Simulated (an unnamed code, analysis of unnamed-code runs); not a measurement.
## AlAs (F-43m):V_Al, thermodynamic levels from a 64-atom cell

Charge states of V_Al in AlAs (F-43m), set against the band edges. Model: a cell of 64 host atoms with 1 Al taken out.

Calculated with the unnamed code; place-levels on PBE runs: charge-transition levels and formation energies with image-charge correction and potential alignment at the atomic sites.

### Step 1. Starting point

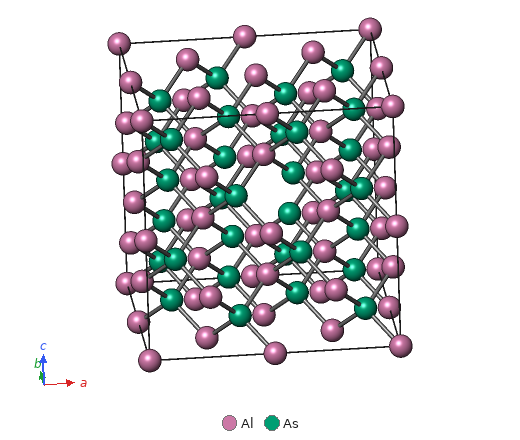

Start, viewed slightly off an axis; aluminium pink, arsenic teal. Bonds to atoms that aren't drawn are left out. Some periodic images of atoms are drawn too.

The cell holds 63 atoms: 31 Al and 32 As. Cell: a = 11.456 Å, b = 11.456 Å, c = 11.456 Å, α = 90.0°, β = 90.0°, γ = 90.0°. It derives from AlAs (space group F-43m). Nearest the centre at fractional (0.500, 0.500, 0.500): As8 at 2.48 Å, As31 at 2.48 Å, As53 at 2.48 Å, As46 at 2.48 Å, Al58 at 4.05 Å, Al59 at 4.05 Å, Al57 at 4.05 Å, Al19 at 4.05 Å.

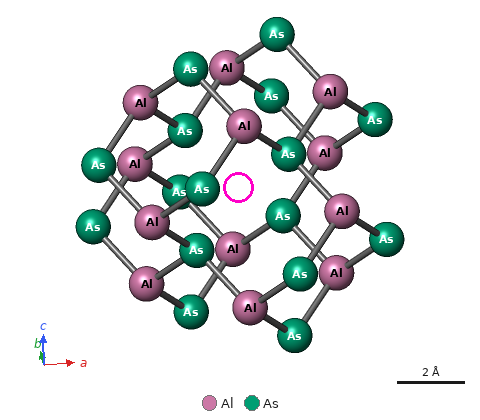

The atoms within 5 Å of the centre. A ring marks the centre wherever it is empty.

The host's dielectric constants go in as inputs: 9.50 for the electrons alone, 11.56 with the ions, from a response run on this crystal (DFPT, PBE) at that run's own cell.

The cell's shortest repeat is 11.5 Å.

### Step 2. Charge states

Levels follow from differences of total energies between charge states, each relaxed by itself.

Random displacements of about 0.05 Å break the site symmetry at the start, so that the relaxation can reach a distorted minimum if there is one. Forces are taken at the zone centre alone. The cell holds 1 electron more than the neutral one, with a uniform background that keeps it neutral on the whole. The moment is locked at 2 μB to get this spin state; other moments, where tried, are runs of their own.

The sampling was tested on the host first: at the k-points planned (1x1x1 Gamma-centred) its energy lies 0.061 eV an atom from the dense-mesh value, so the final energies take a denser sampling.

One state's input; the others differ in charge, spin, start and seed, and in occupations where the table says so.

File qm1_M2.relax_smeared/input.yaml:

```yaml
crystal:
  lattice:
    - [11.45576723, 0.0, 0.0]
    - [0.0, 0.0, -11.45576723]
    - [0.0, 11.45576723, 0.0]
  atoms:
    - { symbol: Al, position: [0.0, 0.0, 0.0] }
    - { symbol: Al, position: [0.0, 0.25, 0.25] }
[... 5 atom lines left out ...]
    - { symbol: As, position: [0.375, 0.375, 0.375] }
[... 3 atom lines left out ...]
    - { symbol: Al, position: [0.25, 0.25, 0.5] }
[... 1 atom line left out ...]
    - { symbol: As, position: [0.125, 0.375, 0.625] }
    - { symbol: As, position: [0.375, 0.125, 0.625] }
[... 3 atom lines left out ...]
    - { symbol: Al, position: [0.25, 0.5, 0.25] }
[... 1 atom line left out ...]
    - { symbol: As, position: [0.125, 0.625, 0.375] }
[... 1 atom line left out ...]
    - { symbol: As, position: [0.375, 0.625, 0.125] }
[... 3 atom lines left out ...]
    - { symbol: Al, position: [0.25, 0.5, 0.75] }
    - { symbol: Al, position: [0.25, 0.75, 0.5] }
[... 2 atom lines left out ...]
    - { symbol: As, position: [0.375, 0.625, 0.625] }
[... 2 atom lines left out ...]
    - { symbol: Al, position: [0.5, 0.25, 0.25] }
[... 7 atom lines left out ...]
    - { symbol: Al, position: [0.5, 0.25, 0.75] }
[... 1 atom line left out ...]
    - { symbol: Al, position: [0.75, 0.25, 0.5] }
[... 1 atom line left out ...]
    - { symbol: As, position: [0.625, 0.375, 0.625] }
[... 3 atom lines left out ...]
    - { symbol: Al, position: [0.5, 0.75, 0.25] }
    - { symbol: Al, position: [0.75, 0.5, 0.25] }
[... 1 atom line left out ...]
    - { symbol: As, position: [0.625, 0.625, 0.375] }
[... 3 atom lines left out ...]
    - { symbol: Al, position: [0.5, 0.75, 0.75] }
    - { symbol: Al, position: [0.75, 0.5, 0.75] }
    - { symbol: Al, position: [0.75, 0.75, 0.5] }
[... 3 atom lines left out ...]
    - { symbol: As, position: [0.875, 0.875, 0.875] }
  host:
    repeats: [2, 2, 2]
    atoms:
      - { symbol: Al, position: [0.0, 0.0, 0.0] }
      - { symbol: Al, position: [0.0, 0.5, 0.5] }
      # ... 6 more atoms of the perfect host
total_charge: -1
basis:
  ecutwfc: 420
  xc_grid: 2
hamiltonian:
  xc: pbe
kpoints:
  mp_grid: { grid: [1, 1, 1] }
magnetization:
  spin_polarized: true
  initial_magnetization: 2
  spin_locking: { lock_magnetization: hard }
scf:
  occupations: { method: fermi_dirac, width: 0.01 }
  max_iter: 60
output:
  forces: true
  charged_corrections:
    epsilon: 9.5
    static_epsilon: 11.56
    defect_position: [0.5, 0.5, 0.5]
relax:
  f_tol: 0.01
  max_steps: 80
  random_displacement: { amplitude: 0.05, seed: 4180 }
checkpoint:
  write: "../qm1_M2.relax_smeared.run"
  compress: false
  write_wavefunctions: true
  write_every: 100000
```

The run is started by

```
$ dft run input.yaml --threads 4 --pin off --max-ram 14131MiB --backend cpu --events-out ev --progress --plain --runs-dir out
```

Defect states can disperse in a cell of this size, so the energy is taken again at a 2×2×2 shifted mesh, on the relaxed structure.

The run of this state that the levels use, under PBE:

File qm1_M2.point/input.yaml:

```yaml
crystal:
  checkpoint: "../qm1_M2.relax_smeared.run"
  host: checkpoint
total_charge: -1
basis:
  ecutwfc: 420
  xc_grid: 2
hamiltonian:
  xc: pbe
kpoints:
  mp_grid: { grid: [2, 2, 2], shift: [0.5, 0.5, 0.5] }
magnetization:
  spin_polarized: true
  initial_magnetization: 2
  spin_locking: { lock_magnetization: hard }
scf:
  occupations: { method: fermi_dirac, width: 0.01 }
  max_iter: 60
output:
  forces: true
  eigenvalues: true
  charged_corrections:
    epsilon: 9.5
    static_epsilon: 11.56
    defect_position: [0.5, 0.5, 0.5]
  eigenstates: { localisation: true }
  populations: true
  efg: {}
  band_densities: [{ bands: [v1, v1] }, { bands: [c1, c1] }]
  write_density: true
  write_potential: true
  volumetric_format: npy
  elf: true
checkpoint:
  read: "../qm1_M2.relax_smeared.run"
  write: "../qm1_M2.point.run"
  compress: false
  write_wavefunctions: false
  write_every: 100000
```

Relaxations under PBE at the zone centre alone; times on 4 threads of Arm Neoverse V1, shared host:

```
charge  moment (μB)  occupations    outcome  steps  largest displacement against the far atoms (Å)     time
     0            3  fermi-dirac  converged      4                                            0.02     98 s
    −1            2  fermi-dirac  converged     12                                            0.26  5.4 min
    −2            1  fermi-dirac  converged     20                                            0.19  9.7 min
```

Single points under PBE at a 2×2×2 shifted mesh; times on 4 threads of Arm Neoverse V1, shared host:

| charge | moment (μB) | occupations | outcome | time |
| --- | --- | --- | --- | --- |
| 0 | 3 | fermi-dirac | converged | 6.9 min |
| −1 | 2 | fermi-dirac | converged | 7.3 min |
| −2 | 1 | fermi-dirac | converged | 6.2 min |

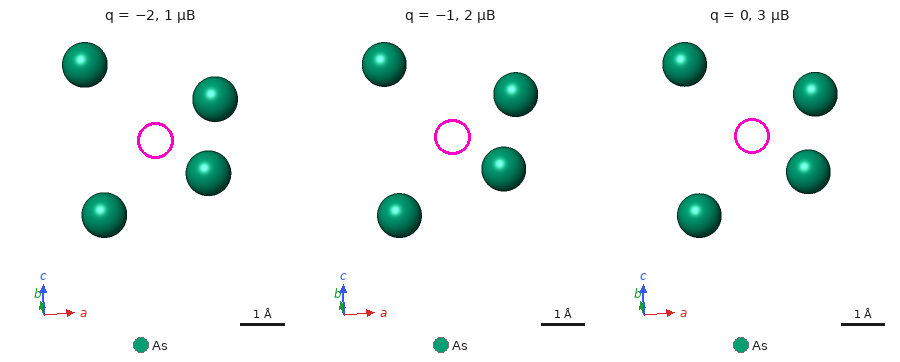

The structures near the centre after relaxation with PBE, by charge. A ring marks the centre wherever it is empty. Bonds to atoms that aren't drawn are left out.

Distances (Å) from the ideal centre to the nearest atoms after relaxation with PBE:

```csv
charge,moment (μB),1.,2.,3.,4.,5.,6.
−2,1,As 2.29,As 2.29,As 2.30,As 2.53,Al 3.95,Al 3.95
−1,2,As 2.23,As 2.46,As 2.47,As 2.48,Al 3.96,Al 3.96
0,3,As 2.46,As 2.46,As 2.47,As 2.47,Al 4.02,Al 4.02
```

### Step 3. place-levels, PBE

A charged cell interacts with its images and the background, and its potential has another zero than the host's. place-levels removes the first by a point-charge model, screened by the static dielectric constant since the ions have relaxed around the charge, and the second by comparing potentials at atoms far from the defect.

The host is a run of the defect-free crystal in the same cutoffs, grids and k-points, so that basis and sampling errors cancel in part in the differences. The host is run in a cell of 8 atoms on a matching mesh. Its band edges are searched through the zone by a band path, so the gap is smaller than, or equal to, that on the mesh. Chemical potentials are energies per atom of Al (fcc), run with the same functional and cutoff.

File levels.point.yaml:

```yaml
host:
  run: host.point.run
states: [q0_M3.point.run, qm1_M2.point.run, qm2_M1.point.run]
geometry_from:
  q0_M3.point.run: q0_M3.relax_smeared.run
  qm1_M2.point.run: qm1_M2.relax_smeared.run
  qm2_M1.point.run: qm2_M1.relax_smeared.run
chemical_potentials:
  Al:
    energy: -537.508027
    dataset: <sha256 of the dataset>
epsilon: 9.5
static_epsilon: 11.56
vertical:
  - { from: qm1_M2.point.run, to: qm1_M2.point_neutral.run }
  - { from: qm2_M1.point.run, to: qm2_M1.point_neutral.run }
```

The run is started by

```
$ dft place-levels levels.point.yaml -- --threads 4 --pin off --max-ram 14131MiB
```

Numbers of over 12 decimals in the logs are rounded to 6 here.

What it wrote:

```text
[... repeated set-up lines and file paths are left out, and long positions are rounded to six places ...]
(0/-1) 0.258 eV above the valence edge, 1.246 eV under the conduction edge
(-1/-2) 0.709 eV above the valence edge, 0.794 eV under the conduction edge
formation energy of charge 0: +4.193 eV with the Fermi level at the valence edge
formation energy of charge -1: +4.451 eV with the Fermi level at the valence edge
formation energy of charge -2: +5.160 eV with the Fermi level at the valence edge
vertical -1 to 0: no energy, since no alignment is typed
  the change from vertical[0].from (qm1_M2.point.run) to vertical[0].to (qm1_M2.point_neutral.run): by its potential at epsilon 9.5 it stands at 0.457 0.458 0.546, with an rms radius of about 4.7 Å (2.7 2.7 2.7 Å across the planes of the cell's vectors); [...]
vertical -2 to 0: no energy, since no alignment is typed
  the change from vertical[1].from (qm2_M1.point.run) to vertical[1].to (qm2_M1.point_neutral.run): by its potential at epsilon 9.5 it stands at 0.511 0.489 0.489, with an rms radius of about 5.1 Å (2.9 2.9 2.9 Å across the planes of the cell's vectors); [...]
  edges by pbe, gap 1.504 eV; the host is sampled to repeats of 32.40 Å
  the defect's cells are sampled to repeats of 32.40 Å, like sampling
  charge 0: +0.000 eV for its dipole among its images, +0.000 omitted
  charge -1: -172079.7282 eV with its correction of +0.312 eV, at epsilon 11.56, aligned at sites: -0.1579 eV, mean over 35 atomic sites at or beyond 5.73 Å from the defect at [0.5000, 0.5000, 0.5000], with +0.000000 for the charge's moments and without [...]
  charge -2: -172073.0326 eV with its correction of +0.871 eV, at epsilon 11.56, aligned at sites: -0.1271 eV, mean over 35 atomic sites at or beyond 5.73 Å from the defect at [0.5000, 0.5000, 0.5000], with +0.000000 for the charge's moments and without [...]
  states[2] (qm2_M1.point.run): levels filled in part (TS 0.006 eV): its energy is of no whole electron's
  of states[1] (qm1_M2.point.run): it parts from the run at its places by a charge that spreads by about 2.7 Å along one vector (2 Å or more is wide), by its potential at epsilon 9.5, taken for that of held ions (one typed too small widens it), where the cell [...]
  of states[2] (qm2_M1.point.run): it parts from the run at its places by a charge that spreads by about 2.9 Å along one vector (2 Å or more is wide), by its potential at epsilon 9.5, taken for that of held ions (one typed too small widens it), where the cell [...]
  of vertical[0].from (qm1_M2.point.run): its displacements don't fall off away from the defect: farther atoms stand 0.014 Å off the host's places. [...]
  vertical[0].to (qm1_M2.point_neutral.run): levels filled in part (TS 0.007 eV): its energy is of no whole electron's
  of vertical[0].to (qm1_M2.point_neutral.run): its displacements don't fall off away from the defect: farther atoms stand 0.014 Å off the host's places. [...]
  vertical[1].from (qm2_M1.point.run): levels filled in part (TS 0.006 eV): its energy is of no whole electron's
  of vertical[1].from (qm2_M1.point.run): it parts from the run at its places by a charge that spreads by about 2.9 Å along one vector (2 Å or more is wide), by its potential at epsilon 9.5, taken for that of held ions (one typed too small widens it), where [...]
  vertical[1].to (qm2_M1.point_neutral.run): levels filled in part (TS 0.012 eV): its energy is of no whole electron's
  of vertical[1].to (qm2_M1.point_neutral.run): it set out from the moments of a save, which an earlier run chose (saved_moments_taken); [...]
```

The job ended after 0.4 s (4 threads of Arm Neoverse V1, shared host).

Levels between the charges placed, in eV above the valence top:

```csv
,gap (eV),(0/−1),(−1/−2)
PBE,1.50,0.26,0.71
```

Corrections by state:

```
charge  moment (μB)  image terms and alignment (eV)  band filling (eV)  ε used  over the lowest of its charge, as the program ranks them, band filling apart (eV)
     0          3.0                           0.000                  -       -                                                                              0.000
    −1          2.0                           0.312                  -   11.56                                                                              0.000
    −2          1.0                           0.871                  -   11.56                                                                              0.000
```

The charged structures listed were also run neutral, and place-levels reads from each pair, by the potential or the spins, how wide the charge is by which they differ; that can be the carrier of either run.

```
charge  rms radius (Å)  spread where it is widest against the cell (Å)  wide from (Å)  reading
    −1             4.7                                            2.70           1.98     wide
    −2             5.1                                            2.93           1.98     wide
```

The neutral runs of these pairs need not share the spin of the lowest neutral state, and very wide values only mean spread over the cell.

From the program's caveats on the states, each cut to its opening words:

- charge −1 (2 μB): it parts from the run at its places by a charge that spreads by about 2.7 Å along one vector (2 Å or more is wide), by its potential at epsilon 9.5, taken for [...]
- charge −1 (2 μB): the host's ions (past the first shell or, of a walk that freed a part, those that it held) aren't shown at rest: they stand up to 0.139 Å off their sites, 2.90 [...]
- charge −1 (2 μB): its displacements don't fall off away from the defect: farther atoms stand 0.014 Å off the host's places
- charge −2 (1 μB): it parts from the run at its places by a charge that spreads by about 2.9 Å along one vector (2 Å or more is wide), by its potential at epsilon 9.5, taken for [...]

The host's formation energy from the elements is -0.485 eV per atom; it sets how far the chemical potentials can move.

Limit set by the element alone; other compounds of these elements are not counted. Chemical potentials from the elements' reference states: Al 0.00 eV, As -0.97 eV. Formation energy by charge state (Al-rich; gap 1.50 eV):

```csv
charge,at valence top (eV),at conduction bottom (eV),correction included (eV)
0,4.19,4.19,0.00
−1,4.45,2.95,0.31
−2,5.16,2.15,0.87
```

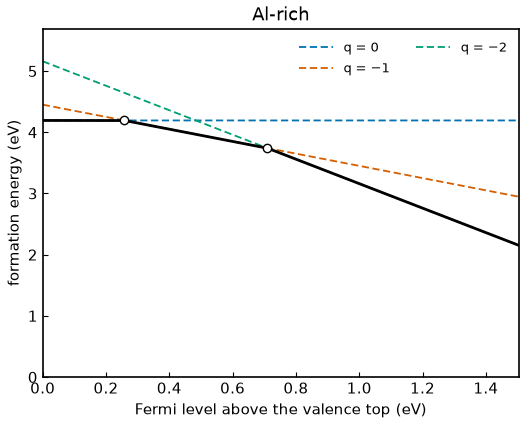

Formation energy against Fermi level; the thick line follows the lowest charge state and circles mark the transition levels.

Limit set by the element alone; other compounds of these elements are not counted. Chemical potentials from the elements' reference states: As 0.00 eV, Al -0.97 eV. Formation energy by charge state (As-rich; gap 1.50 eV):

| charge | at valence top (eV) | at conduction bottom (eV) | correction included (eV) |
| --- | --- | --- | --- |
| 0 | 3.22 | 3.22 | 0.00 |
| −1 | 3.48 | 1.98 | 0.31 |
| −2 | 4.19 | 1.18 | 0.87 |

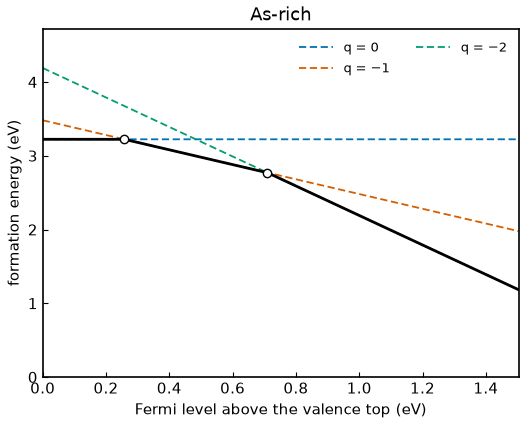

Formation energy against Fermi level; the thick line follows the lowest charge state and circles mark the transition levels.

### Step 4. A changed set-up

The levels are placed again with one choice changed, to see how much they rest on it.

levels.try0.yaml is levels.point.yaml with these lines changed:

```diff
-epsilon: 9.5
-static_epsilon: 11.56
+epsilon: 12.64
+static_epsilon: 15.37
```

The run is started by

```
$ dft place-levels levels.try0.yaml -- --threads 4 --pin off --max-ram 14131MiB
```

What it wrote:

```text
(0/-1) 0.233 eV above the valence edge, 1.270 eV under the conduction edge
(-1/-2) 0.635 eV above the valence edge, 0.868 eV under the conduction edge
formation energy of charge 0: +4.193 eV with the Fermi level at the valence edge
formation energy of charge -1: +4.427 eV with the Fermi level at the valence edge
formation energy of charge -2: +5.062 eV with the Fermi level at the valence edge
vertical -1 to 0: no energy, since no alignment is typed
vertical -2 to 0: no energy, since no alignment is typed
  edges by pbe, gap 1.504 eV; the host is sampled to repeats of 32.40 Å
[... the lines on each state left out ...]
```

Elapsed: 0.37 s, on 4 threads of Arm Neoverse V1, shared host.

The change: dielectric constants a third too high.

Levels in eV above the valence top; the changed ones are not the defect's:

```csv
,gap (eV),(0/−1),(−1/−2)
changed,1.50,0.23,0.64
as set up,1.50,0.26,0.71
```

The largest shift is 0.07 eV.

### Step 5. A changed set-up

In this try the input is made faulty on purpose, to show what that does.

A choice is tested by changing it alone.

levels.try1.yaml is levels.point.yaml with these lines changed:

```diff
-epsilon: 9.5
-static_epsilon: 11.56
+epsilon: 1.0001
+static_epsilon: 1.0001
```

The run is started by

```
$ dft place-levels levels.try1.yaml -- --threads 4 --pin off --max-ram 14131MiB
```

What it wrote:

```text
(0/-1) 1.308 eV above the valence edge, 0.196 eV under the conduction edge
(-1/-2) 1.504 eV above the valence edge (+3.860 eV without the band-filling correction), 0.000 eV under the conduction edge
formation energy of charge 0: +4.193 eV with the Fermi level at the valence edge
formation energy of charge -1: +5.501 eV with the Fermi level at the valence edge
formation energy of charge -2: +7.005 eV with the Fermi level at the valence edge
vertical -1 to 0: no energy, since no alignment is typed
vertical -2 to 0: no energy, since no alignment is typed
  edges by pbe, gap 1.504 eV; the host is sampled to repeats of 32.40 Å
[... the lines on each state left out ...]
```

It took 0.38 s on 4 threads of Arm Neoverse V1, shared host.

The change: no screening of the image charge.

Levels in eV above the valence top; the changed ones are not the defect's:

|  | gap (eV) | (0/−1) | (−1/−2) |
| --- | --- | --- | --- |
| changed | 1.50 | 1.31 | 1.50 |
| as set up | 1.50 | 0.26 | 0.71 |

The largest shift is 1.05 eV, band-filling terms included.

### Step 6. Summary of results

| Item | Value |
| --- | --- |
| gap of the host | 1.50 eV (PBE) |
| level (0/minus 1) | 0.26 eV above the valence top |
| level (minus 1/minus 2) | 0.71 eV above the valence top |
| lowest of the charges placed, just above the valence top (0.02 eV) | 0 |
| lowest of the charges placed, just below the conduction bottom (0.02 eV) | −2 |
| lowest formation energy at mid-gap of the charges run, Al-rich | 3.66 eV |
| lowest formation energy at mid-gap of the charges run, As-rich | 2.69 eV |

In words: Of the charges placed (−2, −1 and 0), the lowest changes at 0.26 eV (0/−1) and 0.71 eV (−1/−2) above the valence top, in a gap of 1.50 eV. (0/−1) lies nearer to a band edge than the share of the finite-size correction in it (0.31 eV), and that correction holds for a localised charge alone. Charges above 0 and below −2 were not placed, so these runs say nothing of levels that involve them. States placed: 0 at 3 μB; −1 at 2 μB; −2 at 1 μB. Other spin states or structures, where not listed, weren't placed. What this leaves open: PBE makes the gap too small and tends to spread out bound carriers; force components of up to 0.26 eV/Å remain in a run at the final settings.

[Logs are printed without paths, hosts, clocks, repeated set-up lines and the standing remarks that a program may print on its own settings, such as how far it seeks lower states.]

[Hosts, paths, dates, database ids (printed as entryN), source tags and the programs' standing remarks are cut or masked in the printed files.]

[Where a table of states has a column of steps, it counts the stored structures, which are thinned; the runs took as many ionic steps or more.]

[A defect's name tells the site on which it was built; relaxed atoms can leave that site.]

[For some hosts the program warned that the k-mesh of the response run may be too coarse for force constants and the static dielectric constant; such warnings are not shown here.]
